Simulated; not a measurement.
# Sc3TlHg: a trial structure relaxed, part 2 of 2

Aim: relax a trial structure of Sc3TlHg and see where it ends.

DFT PBE, scalar-relativistic, plane waves, PAW. The steps go on from the part before.

## (4) Full relaxation

The end of the coarse run is made exact in the group found at a tolerance of 0.06 Å and reduced to its primitive cell.

input.yaml reads:

```yaml
crystal:
  lattice:
    - [5.3683233098, 0.0, 0.0]
    - [0.0, 5.3683233098, 0.0]
    - [0.0, 0.0, 5.3683233098]
  atoms:
    - { symbol: Sc, position: [0.0, 0.5, 0.0] }
    - { symbol: Sc, position: [0.0, 0.0, 0.5] }
    - { symbol: Sc, position: [0.5, 0.0, 0.0] }
    - { symbol: Tl, position: [0.0, 0.0, 0.0] }
    - { symbol: Hg, position: [0.5, 0.5, 0.5] }
basis:
  ecutwfc: 420
kpoints:
  mp_grid: { grid: [8, 8, 8] }
hamiltonian:
  xc: pbe
scf:
  occupations: { method: gaussian, width: 0.1 }
output:
  forces: true
  stress: true
  eigenvalues: true
  write_density: true
  write_potential: true
  elf: true
  volumetric_format: npy
relax:
  adjacent_minimum: "off"
  f_tol: 0.01
  max_steps: 80
  cell: { stress_tol: 0.05 }
```

Started as:

```sh
$ dft run input.yaml --threads 1 --pin off --max-ram 2048MiB --backend cpu --events-out ev --progress --plain --runs-dir out
```

What it wrote (excerpt; [...] marks lines left out):

```text
Warning: RAYON_NUM_THREADS=1 ignored (pool sized by the plan → 1); use --threads N
[...]
Pseudopotentials: kind: paw
Pseudopotential: Sc, paw, valence charge 11, recommended cutoff 420 eV (normal), Sc.paw
Pseudopotential: Tl, paw, valence charge 13, recommended cutoff 420 eV (normal), Tl.paw
Pseudopotential: Hg, paw, valence charge 20, recommended cutoff 420 eV (normal), Hg.paw
Functional definition: PBE
[...]
Crystal: 5 atoms, lattice volume = 154.709 Å³
Basis set: ecut = 420 eV, 2969 PW (Γ), exchange–correlation on 72×72×72 points (8 copies of the dense FFT grid, shifted against one another)
Bands: 40, of which v1, the nominal top of the filled ones, is band 33 counted from 1 (32 counted from 0)
Symmetry: 48 space group operations
Space group: Pm-3m (ITA 221), of the structure as read, at distance tolerance 5.4e-5 Å
k-points: 35 of 512
[...]
  atom   4  Tl    -0.00000000    -0.00000000     0.00000000
  atom   5  Hg     0.00000000    -0.00000000     0.00000000
[...]
--- Stress (GPa, compression-positive) ---
       -0.008996      -0.000000       0.000000
       -0.000000      -0.008996       0.000000
        0.000000       0.000000      -0.008996
  P = ⅓ Tr σ = -0.0090 GPa (-0.090 kbar)
--- Band table (eV; the first three rows and the last of 35) ---
[...]
--- Relaxed structure (1 steps of the walk, 1 accepted, 1 SCFs on fresh bases) ---
  F+E_penalty+E_count = -31662.84521027 eV   max|allowed force component| = 6.008e-28 eV/Å   (the final SCF, on the basis selected at the relaxed cell)
  cell:  # Å, volume = 154.7091 Å³
    - [5.3683233098, 0.0, 0.0]
    - [0.0, 5.3683233098, 0.0]
    - [0.0, 0.0, 5.3683233098]
  atoms:
    - { symbol: Sc, position: [0.0, 0.49999999999999994, 0.0] }
    - { symbol: Sc, position: [0.0, 0.0, 0.49999999999999994] }
    - { symbol: Sc, position: [0.49999999999999994, 0.0, 0.0] }
    - { symbol: Tl, position: [0.0, 0.0, 0.0] }
    - { symbol: Hg, position: [0.49999999999999994, 0.49999999999999994, 0.49999999999999994] }
```

Wall time 30 s (1 thread of Arm Neoverse V1, shared host); peak memory 0.51 GiB.

The steps of the relaxation:

```csv
step,energy from step 1 (eV/cell),largest force component (eV/Å),pressure (GPa),volume (Å³)
1,0.0000,0.0000,-0.01,154.71
2,0.0000,0.0000,-0.01,154.71
```

Step 1 is the start. Step 2 repeats the geometry before it on a plane-wave basis chosen anew for that cell, so its energy need not be comparable with the rows above.

|  | before | after | change |
| --- | --- | --- | --- |
| a (Å) | 5.368 | 5.368 | 0.0 % |
| b (Å) | 5.368 | 5.368 | 0.0 % |
| c (Å) | 5.368 | 5.368 | 0.0 % |
| volume (Å³/atom) | 30.94 | 30.94 | 0.0 % |
| shortest distance (Å) | 2.684 | 2.684 | 0.0 % |
| space group (0.01 Å) | Pm-3m | Pm-3m | same |

The run keeps the 48 symmetry operations of the start, so it could not have lowered the symmetry.

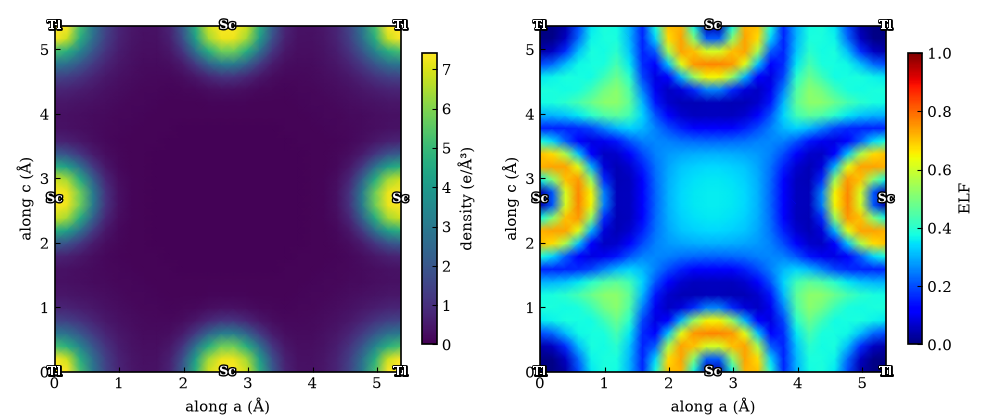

Density (left) and ELF (right) in a lattice plane of the grid's cell (edges 5.37 and 5.37 Å, at 0.000 of the third edge), which holds Sc and Tl. Only atoms in the plane are labelled; the density scale stops at 7.41 e/Å³. Both are smooth fields of the valence electrons: close to the nuclei they are not physical.

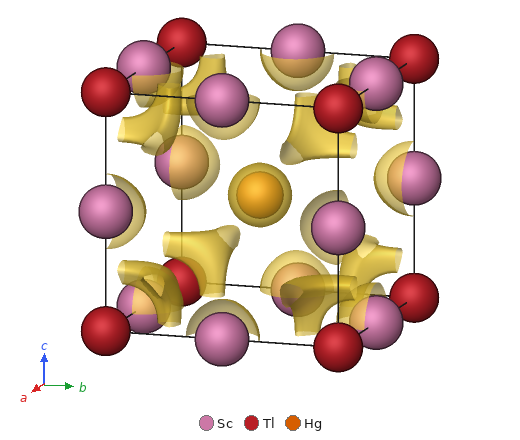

Surface of ELF = 0.48, drawn in one cell.

Outside the cores ELF peaks at 0.54 between the atoms, 1.7 Å from Tl.

## (5) What came out

What follows sums up all 2 parts. Changes of volume or cell count from the first structure of part 1.

| quantity | value |
| --- | --- |
| symmetry at the end (tolerance 0.05 Å) | space group Pm-3m (No. 221) |
| conventional cell | a = 5.368 Å, b = 5.368 Å, c = 5.368 Å, α = 90.00°, β = 90.00°, γ = 90.00° |
| volume | 30.94 Å³/atom |
| energy over the elements | +0.44 eV/atom |
| gap on the mesh | none (metal) |

The space group Pm-3m (No. 221) is kept, and the volume per atom grows by 60.8 % from the first guess. With a positive formation energy it can't be a ground state. No finished test with a distortion of lower symmetry is shown, so the end may be a saddle point. The runs treat Hg, Tl without spin-orbit coupling.
